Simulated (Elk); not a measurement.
# ErBi: spin-resolved bands and density of states

How do the spin channels of ErBi fill?

Method: PBE with U = 6.00 eV on Er f; all-electron APW+lo, Dirac cores, scalar-relativistic bands, in Elk 11.2.3 (patched build).

### Step 1. The starting structure

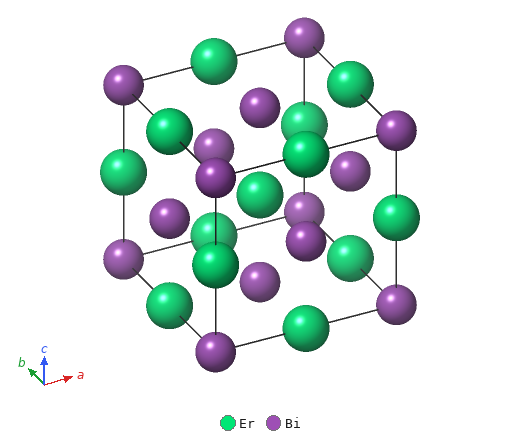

Start, viewed from a free direction; erbium green, bismuth purple. This picture shows the conventional cell, with its axes. Some periodic images of atoms are drawn too.

Coordinates:

```cif
data_structure
_symmetry_space_group_name_H-M 'P 1'
_symmetry_Int_Tables_number 1
_cell_length_a 4.3742
_cell_length_b 4.3742
_cell_length_c 4.3742
_cell_angle_alpha 60.000
_cell_angle_beta 60.000
_cell_angle_gamma 60.000
_cell_volume 59.18
loop_
_atom_site_label
_atom_site_type_symbol
_atom_site_fract_x
_atom_site_fract_y
_atom_site_fract_z
_atom_site_occupancy
Er1 Er 0.50000 0.50000 0.50000 1
Bi2 Bi 0.00000 0.00000 0.00000 1
```

### Step 2. The magnetic state

Bands and densities of states are read from a converged potential, so the magnetic state comes first.

This is the lowest of the starts that converged (ferro +).

The last three numbers of an atom's line are a seed field in its sphere. It points against the wanted moment and shrinks by the factor reducebf each loop.

elk.in reads:

```
tasks
  0
  33
  73

xctype
  20

rgkmax
  7.0

nempty
  8

swidth
  0.003675

reducebf
  0.6

epsengy
  1e-05

maxscl
  100

lmaxi
  3

spinpol
  .true.

sppath
  './'

avec
  0.00000000000 5.84492290347 5.84492290347
  5.84492290347 0.00000000000 5.84492290347
  5.84492290347 5.84492290347 0.00000000000

atoms
  2
  'Er.in'
  1
  0.5000000000 0.5000000000 0.5000000000   0.000000 0.000000 -0.300000
  'Bi.in'
  1
  0.0000000000 0.0000000000 0.0000000000   0.000000 0.000000 0.000000

ngridk
  12 12 12

dft+u
  1 1
  1 3 0.220496 0.000000

plot3d
  0 0 0
  1 0 0
  0 1 0
  0 0 1
  22 22 22
```

Command:

```
> OMP_NUM_THREADS=8 elk
```

Numbers of over 12 decimals in the logs are rounded to 6 here.

Output:

```text
Warning(init1): few empty states an atom for a second variation :    8.000000000
 they are its basis, with spin, DFT+U, afieldc (12 by default), in Hartree-Fock and RDMFT; 30 and more for pressures
Warning(gndstate): core states of species 2 leak from the muffin-tin :   0.6997605036E-03
Warning(gndstate): forces or DFT+U at lmaxo under 8 : 6
  [figures from our tests cut]: type lmaxo 8 and lmaxapw 10

--- INFO.OUT ---
┌─────────────────────────┐
│ Elk code version 11.2.3 │
└─────────────────────────┘

All units are atomic (Hartree, Bohr, etc.)

┌─────────────────────────────────────────────────┐
│ Ground-state run starting from atomic densities │
└─────────────────────────────────────────────────┘

Lattice vectors :
   0.000000000       5.844922903       5.844922903
   5.844922903       0.000000000       5.844922903
   5.844922903       5.844922903       0.000000000

Species : 1 (Er)
 parameters loaded from : Er.in
 name : erbium
 nuclear charge    :   -68.00000000
 electronic charge :    68.00000000
 atomic mass :    304894.5053
 muffin-tin radius :    2.800000000
 number of radial points in muffin-tin :   1393
 inner part over the whole radius :   0.9907126022E-02
 number on inner part of muffin-tin    :    998
 approximate nuclear radius :   0.9804943504E-04
 number of mesh points to nuclear radius :    515
 atomic positions (lattice), magnetic fields (Cartesian) :
  1 :   0.00000000  0.00000000  0.00000000    0.00000000  0.00000000 -0.30000000

Species : 2 (Bi)
 parameters loaded from : Bi.in
 name : bismuth
 nuclear charge    :   -83.00000000
 electronic charge :    83.00000000
 atomic mass :    380947.9285
 muffin-tin radius :    2.800000000
 number of radial points in muffin-tin :   1393
 inner part over the whole radius :   0.9976520004E-02
 number on inner part of muffin-tin    :   1001
 approximate nuclear radius :   0.1052171418E-03
 number of mesh points to nuclear radius :    526
 atomic positions (lattice), magnetic fields (Cartesian) :
  1 :   0.50000000  0.50000000  0.50000000    0.00000000  0.00000000  0.00000000

Total number of atoms per unit cell :    2
Total muffin-tin volume :    183.9046452
 ratio of muffin-tin to unit cell volume :   0.4604965090

Spin treatment :
 spin-polarised
 global magnetic field (Cartesian) :    0.000000000       0.000000000       0.000000000
 collinear magnetisation in z-direction

Number of Bravais lattice symmetries :   48
Number of crystal symmetries         :   48
Crystal has inversion symmetry
Real symmetric eigensolver will be used

k-point grid :     12    12    12
k-point offset :    0.000000000       0.000000000       0.000000000
k-point set is reduced with full crystal symmetry group
Total number of k-points :       72

Muffin-tin radius times maximum |G+k| :    7.000000000
 using average radius
Maximum |G+k| for APW functions       :    2.500000000
Maximum (1/2)|G+k|²                   :    3.125000000
Maximum |G| for potential and density :    12.00000000
Constant for pseudocharge density :    8
 order of it for each species :   15  15
 order of it for pair densities of each species (exact exchange by exxq0 0: 15) :   10  10
Radial integration step length :    1

G-vector grid sizes :     32    32    32
Number of G-vectors :    11575

Maximum angular momentum used for
 APW functions            :    8
 outer part of muffin-tin :    6
 inner part of muffin-tin :    3

Number of empty states         :     16
Total number of valence states :     70
Total number of core states    :    114

Third-order local-orbitals added for an l without core states : T
Total number of local-orbitals :     49

Exchange-correlation functional :     20     0     0
 Perdew-Burke-Ernzerhof, Phys. Rev. Lett. 77, 3865 (1996)
 gradient requirement :    1
 generalised gradient approximation (GGA)

DFT+U calculation
 fully localised limit (FLL)
 see Phys. Rev. B 52, R5467 (1995)
 species : 1 (Er), l = 3, U =   0.22049600, J =   0.00000000

Smearing type :    3
 Fermi-Dirac
Smearing width :   0.3675000000E-02
Effective electronic temperature (K) :    1160.473216

Mixing type :    3
 Broyden mixing, J. Phys. A: Math. Gen. 17, L317 (1984)

Kohn-Sham potential initialised from atomic data

┌──────────────────────────────┐
│ Self-consistent loop started │
└──────────────────────────────┘

┌─────────────────┐
│ Loop number : 1 │
└─────────────────┘

Energies :
 Fermi                       :     0.269816
 sum of occupied eigenvalues :     -21411.202620385
 electron kinetic            :      39601.191202452
 core electron kinetic       :      39201.519276936
 Coulomb                     :     -73602.363254744
 Coulomb potential           :     -60374.460683074
 nuclear-nuclear             :     -2783.8870994668
 electron-nuclear            :     -81314.070008513
 Hartree                     :      10495.593853235
 Madelung                    :     -43415.132913207
 xc potential                :     -637.29105775277
 xc effective B-field        :    -0.709835
 external B-field            :      0.000000
 exchange                    :     -662.05699683412
 correlation                 :     -9.028476
 DFT+U                       :     0.757788
 electron entropic           :    -0.35155655731440E-02
 total energy                :     -34671.503252596
 (external B-field energy excluded from total)

Density of states at Fermi energy :    79.52874954
 (states/Hartree/unit cell)

Estimated indirect band gap :   0.1320129954E-03
 from k-point 68 to k-point 19
Estimated direct band gap   :   0.3815785051E-02
 at k-point 47

Charges :
 core                        :    114.0000000
 valence                     :    37.00000000
 interstitial                :    5.285608226
 muffin-tins (core leakage)
  species : 1 (Er)
   atom 1                    :    63.28424990     (  0.2373069073E-05)
  species : 2 (Bi)
   atom 1                    :    82.43014188     (  0.7196200344E-03)
 total in muffin-tins        :    145.7143918
 total calculated charge     :    150.9988010
 total charge                :    151.0000000
 error                       :   0.1198989762E-02

Moments :
 interstitial                :   0.2545830060
 muffin-tins
  species : 1 (Er)
   atom 1                    :    7.291937730
  species : 2 (Bi)
   atom 1                    :   0.2509483781E-01
 total in muffin-tins        :    7.317032568
 total moment                :    7.571615574

[... earlier loops left out ...]

┌──────────────────┐
│ Loop number : 47 │
└──────────────────┘

Energies :
 Fermi                       :     0.238754
 sum of occupied eigenvalues :     -21410.881466580
 electron kinetic            :      39705.286466551
 core electron kinetic       :      39202.348980161
 Coulomb                     :     -73709.750293403
 Coulomb potential           :     -60229.032480337
 nuclear-nuclear             :     -2783.8870994668
 electron-nuclear            :     -81673.494906331
 Hartree                     :      10747.631712394
 Madelung                    :     -43595.234053235
 xc potential                :     -886.95158964460
 xc effective B-field        :    -0.183863
 external B-field            :      0.000000
 exchange                    :     -668.93107512224
 correlation                 :     -9.118421
 DFT+U                       :      1.204534
 electron entropic           :    -0.16781449687198E-02
 total energy                :     -34681.310467246
 (external B-field energy excluded from total)

Density of states at Fermi energy :    30.95560224
 (states/Hartree/unit cell)

Estimated indirect band gap :   0.1589173531E-03
 from k-point 19 to k-point 35
Estimated direct band gap   :   0.9768485883E-03
 at k-point 19

Charges :
 core                        :    114.0000000
 valence                     :    37.00000000
 interstitial                :    3.282676850
 muffin-tins (core leakage)
  species : 1 (Er)
   atom 1                    :    66.11803909     (  0.1753037473E-05)
  species : 2 (Bi)
   atom 1                    :    81.59928406     (  0.6997605036E-03)
 total in muffin-tins        :    147.7173232
 total calculated charge     :    150.9991487
 total charge                :    151.0000000
 error                       :   0.8512566874E-03

Moments :
 interstitial                :   0.1748199765E-01
 muffin-tins
  species : 1 (Er)
   atom 1                    :    2.930809192
  species : 2 (Bi)
   atom 1                    :  -0.1128542634E-01
 total in muffin-tins        :    2.919523766
 total moment                :    2.937005764

┌──────────────────────────────┐
│ Self-consistent loop stopped │
└──────────────────────────────┘

Warning : core states of species 2 leak from the muffin-tin :   0.6997605036E-03

Warning : forces or DFT+U at lmaxo under 8 : 6

Wrote STATE.OUT
```

Elapsed: 3.8 min, on 8 threads of Arm Neoverse V2, shared host; peak memory 0.77 GiB.

Spin moment in the muffin-tin sphere by atom:

| atom | spin moment in the muffin-tin sphere (μB) |
| --- | --- |
| Er1 | 2.93 |
| Bi2 | -0.01 |

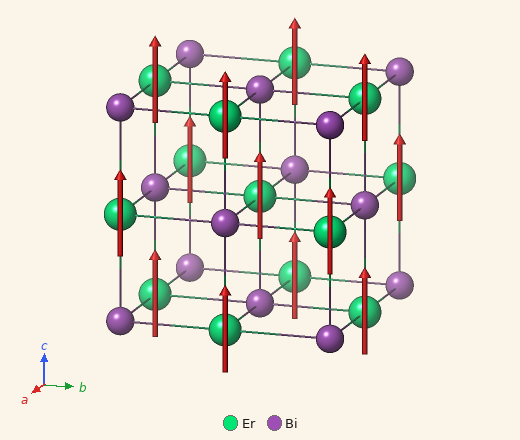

Spin moment in the muffin-tin sphere as arrows, the longest 2.93 μB. Up and down stand for the sign. Arrows give size and sign along the axis of quantisation, drawn up and down the page. Some periodic images of atoms are drawn too.

Numbers from this step:

| Property | Result |
| --- | --- |
| density of states at the Fermi level | 1.138 states/eV/cell |
| moment between the spheres | 0.01748 μB |
| magnetization | 2.937 μB |
| final state | ferromagnetic |

### Step 3. Bands and density of states

The potential is kept. Point names follow a standard table for this cell's lattice and can differ from other conventions. The density of states is interpolated from the levels on the mesh (so its value at the Fermi level can differ from the smeared one of the ground-state run), and the bands are solved anew along a path of special points.

elk.in: that of step 2 with these lines changed.

```diff
@@ -1,5 +1,5 @@
 tasks
-  0
-  33
-  73
+  10
+  20
+  15
 
@@ -44,3 +44,3 @@
   1
-  0.5000000000 0.5000000000 0.5000000000   0.000000 0.000000 -0.300000
+  0.5000000000 0.5000000000 0.5000000000   0.000000 0.000000 -0.000300
   'Bi.in'
@@ -56,7 +56,14 @@
 
-plot3d
-  0 0 0
-  1 0 0
-  0 1 0
-  0 0 1
-  22 22 22
+wplot
+  300 60 1
+  -0.35000 0.25000
+
+plot1d
+  7 84
+  0.00000000 0.00000000 0.00000000
+  0.50000000 0.00000000 0.50000000
+  0.62500000 0.25000000 0.62500000
+  0.37500000 0.37500000 0.75000000
+  0.00000000 0.00000000 0.00000000
+  0.50000000 0.50000000 0.50000000
+  0.50000000 0.25000000 0.75000000
```

Command:

```
> OMP_NUM_THREADS=8 elk
```

Output:

```text
┌─────────────────────────────────┐
│ Elk code version 11.2.3 started │
└─────────────────────────────────┘

Info(readinput): the functional depends on the density's gradient
 muffin-tin radial points multiplied by    2.00000
 (not where nrmtscf is given)

┌───────────────────┐
│ Current task : 10 │
└───────────────────┘

Info(findsymcrys): atomic basis shift (lattice) :
  0.5000000000      0.5000000000      0.5000000000
See GEOMETRY.OUT for new atomic positions

Info(writedos):
 Total density of states written to TDOS.OUT

 Partial density of states written to PDOS_Sss_Aaaaa.OUT
 for all species and atoms

 Spin-quantisation axis :    0.000000000       0.000000000       1.000000000

 Eigenvalues of a random matrix symmetrised with the site
 symmetries in the Yₗₘ basis written to ELMIREP.OUT for all
 species and atoms. Degenerate eigenvalues correspond to
 irreducible representations of each site symmetry group

 Interstitial density of states written to IDOS.OUT

 Fermi energy is at zero in plots

 DOS units are states/Hartree/unit cell

┌───────────────────┐
│ Current task : 20 │
└───────────────────┘

Info(bandstr):
 Band structure plot written to BAND.OUT

 Fermi energy is at zero in plot

 Vertex location lines written to BANDLINES.OUT

┌───────────────────┐
│ Current task : 15 │
└───────────────────┘

Warning(init1): few empty states an atom for a second variation :    8.000000000
 they are its basis, with spin, DFT+U, afieldc (12 by default), in Hartree-Fock and RDMFT; 30 and more for pressures

Info(writelsj):
 muffin-tin L, S and J expectation values written to LSJ.OUT

┌──────────────────┐
│ Elk code stopped │
└──────────────────┘
```

It took 78 s on 8 threads; peak memory 0.69 GiB; 5.2 min of CPU time.

The electronic bands at the labelled points (eV, zero at the Fermi level; # counts the bands kept):

| point | up #8 | up #9 | up #10 | up #11 | down #5 | down #6 | down #7 | down #8 |
| --- | --- | --- | --- | --- | --- | --- | --- | --- |
| Γ | 1.10 | 1.11 | 1.11 | 1.28 | 0.31 | 0.46 | 0.51 | 1.15 |
| X | -2.97 | -0.61 | -0.60 | -0.30 | -2.89 | -0.67 | -0.65 | -0.12 |
| U | -2.81 | -2.72 | -1.20 | 1.07 | -2.73 | -2.64 | -1.16 | 0.34 |
| K | -2.81 | -2.72 | -1.21 | 1.07 | -2.73 | -2.64 | -1.16 | 0.30 |
| Γ | 1.10 | 1.11 | 1.11 | 1.28 | 0.31 | 0.46 | 0.51 | 1.15 |
| L | -4.52 | -1.68 | -1.67 | 3.04 | -4.44 | -1.58 | -1.57 | 0.32 |
| W | -2.42 | -2.42 | -2.37 | 2.53 | -2.34 | -2.34 | -2.30 | 0.29 |

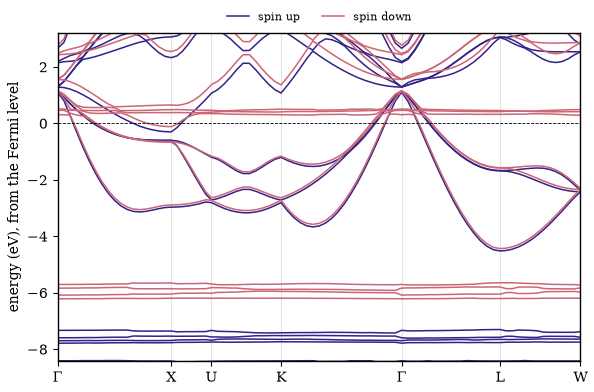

Electronic bands along the path; the two colours are the two spins.

The density of states has structure finer than the step of the table below, so its rows give means over 1 eV, whole bins alone (the curve runs from -9.52 to 6.75 eV). Peaks (eV: height): up -8.6: 11.7, -7.7: 12.2, -7.6: 10.8, -7.3: 6.12; down -6.1: 6.13, -6.0: 6.12, -5.8: 8.21, 0.5: 11.9; Er1 f up -8.6: 11.6, -7.7: 12.2, -7.6: 10.8, -7.3: 6.06; Er1 f down -6.1: 6.10, -6.0: 6.05, -5.8: 8.13, 0.5: 11.5; Bi2 p up -3.2: 0.291, -1.5: 0.920, 3.9: 0.146.

Density of states against energy, zero at the Fermi level; means over each step; values in states/eV/cell:

| energy (eV) | up | down | Er1 f up | Er1 f down | Bi2 p up | Bi2 p down |
| --- | --- | --- | --- | --- | --- | --- |
| -9 | 1.80 | 0 | 1.79 | 0 | 2.8e-4 | 0 |
| -8 | 4.00 | 0 | 3.98 | 0 | 0.00188 | 0 |
| -7 | 1.20 | 0 | 1.19 | 0 | 0.00105 | 0 |
| -6 | 0 | 4.00 | 0 | 3.97 | 0 | 0.00580 |
| -5 | 3.8e-4 | 2.1e-5 | 0 | 0 | 1.1e-4 | 5.1e-6 |
| -4 | 0.343 | 0.280 | 0.00106 | 0.00163 | 0.103 | 0.0847 |
| -3 | 0.578 | 0.624 | 0.00224 | 0.00429 | 0.185 | 0.201 |
| -2 | 1.02 | 0.850 | 0.00342 | 0.00762 | 0.363 | 0.301 |
| -1 | 0.938 | 1.10 | 0.00677 | 0.0276 | 0.361 | 0.426 |
| 0 | 0.157 | 2.50 | 0.00178 | 2.27 | 0.0474 | 0.0567 |
| 1 | 0.354 | 0.891 | 0.00222 | 0.661 | 0.0280 | 0.0316 |
| 2 | 0.808 | 0.714 | 0.00476 | 0.0188 | 0.0344 | 0.0383 |
| 3 | 1.88 | 1.51 | 0.00553 | 0.0111 | 0.0498 | 0.0379 |
| 4 | 1.18 | 1.37 | 0.00793 | 0.00795 | 0.0925 | 0.0809 |
| 5 | 0.882 | 1.17 | 0.00768 | 0.0115 | 0.0549 | 0.0687 |
| 6 | 0.614 | 0.560 | 0.00614 | 0.00591 | 0.0511 | 0.0468 |

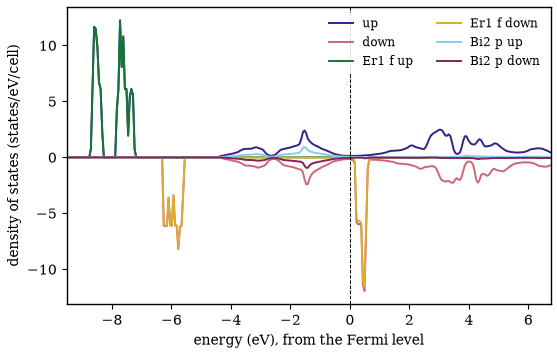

Density of states against energy. Down spins are drawn negative.

### Step 4. What came out

```json
{
  "state": "ferromagnetic",
  "largest moment": "2.93 μB"
}
```

**Reading.** Right at the Fermi level (the table gives means over its steps) the density of states is 0.12 states/eV a cell for spin up and 0.15 for spin down. Within the window shown, the centres of the Er1 f states of the two spins lie 4.7 eV apart, a rough measure of the splitting of the spins, to which the U adds. The state is the lowest of the starts that converged; no opposed start was among them. These are Kohn–Sham levels without spin–orbit coupling. Open f shells have many stationary orbital fillings, so the state need not be the lowest, and spin-only moments miss the orbital part.

[Logs and program files are shortened in this print: banners, set-up blocks, solver, clock and traceback lines can be left out without a mark of their own.]

[Logs are printed without paths, hosts, clocks, repeated set-up lines and the standing remarks that a program may print on its own settings, such as how far it seeks lower states.]

[Hosts, paths, dates, database ids (printed as entryN), source tags and the programs' standing remarks are cut or masked in the printed files.]

[Where a cell is said to come from a database of computed structures, the database is the Materials Project.]
